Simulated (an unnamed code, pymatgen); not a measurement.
# The cell of Na₃AgO₂ by four functionals, against the measured one

Na₃AgO₂ (space group Ibam, No. 72), with a = 5.463 Å, b = 10.926 Å and c = 5.926 Å, as measured (doi:10.1002/zaac.19824850109). The cell and the atoms were relaxed at zero pressure with four functionals in the unnamed code.

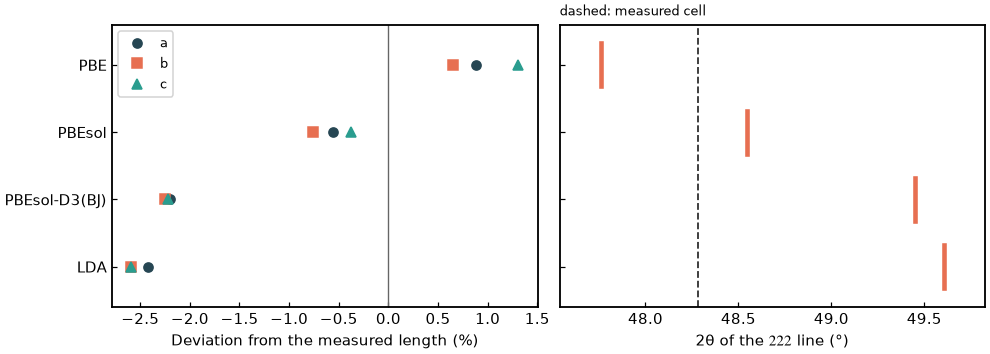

PBEsol comes closest to the measured volume (−1.7 %); LDA gives the smallest cell (−7.4 %) and PBE the largest (+2.9 %). LDA, PBEsol and PBE follow in their usual order: LDA binds most strongly, PBE least. The dispersion correction in PBEsol-D3(BJ) makes the cell's volume 4.9 % smaller than with PBEsol alone. In a powder pattern that matters: with Cu Kα radiation (1.5418 Å) the (222) line stands at 48.28° for the measured cell and between 47.76° and 49.61° for the computed ones. The computed cells leave out thermal expansion and zero-point motion, which usually make a real cell slightly larger; the temperature of the measurement isn't recorded.

| functional | a (Å) | b (Å) | c (Å) | volume (%) |
| --- | --- | --- | --- | --- |
| measured | 5.463 | 10.926 | 5.926 |  |
| LDA | 5.331 | 10.643 | 5.773 | −7.4 |
| PBEsol-D3(BJ) | 5.343 | 10.680 | 5.794 | −6.5 |
| PBEsol | 5.432 | 10.843 | 5.903 | −1.7 |
| PBE | 5.511 | 10.997 | 6.004 | +2.9 |

Wall times of the underlying runs (Na3AgO2), all on 4 threads of Arm Neoverse V1, shared host:

| program | run | level | atoms | k-mesh | cutoff | wall time |
| --- | --- | --- | --- | --- | --- | --- |
| pymatgen | X-ray powder pattern | – | – | – | – | 1.8 s |
| unnamed code | cell relaxation | PBEsol | 12 | 7×7×7 | 420 eV | 66 s |
| unnamed code | cell relaxation | PBEsol-D3(BJ) | 12 | 7×7×7 | 420 eV | 75 s |
| unnamed code | cell relaxation | LDA | 12 | 7×7×7 | 420 eV | 69 s |
| unnamed code | cell relaxation | PBE | 12 | 7×7×7 | 420 eV | 78 s |
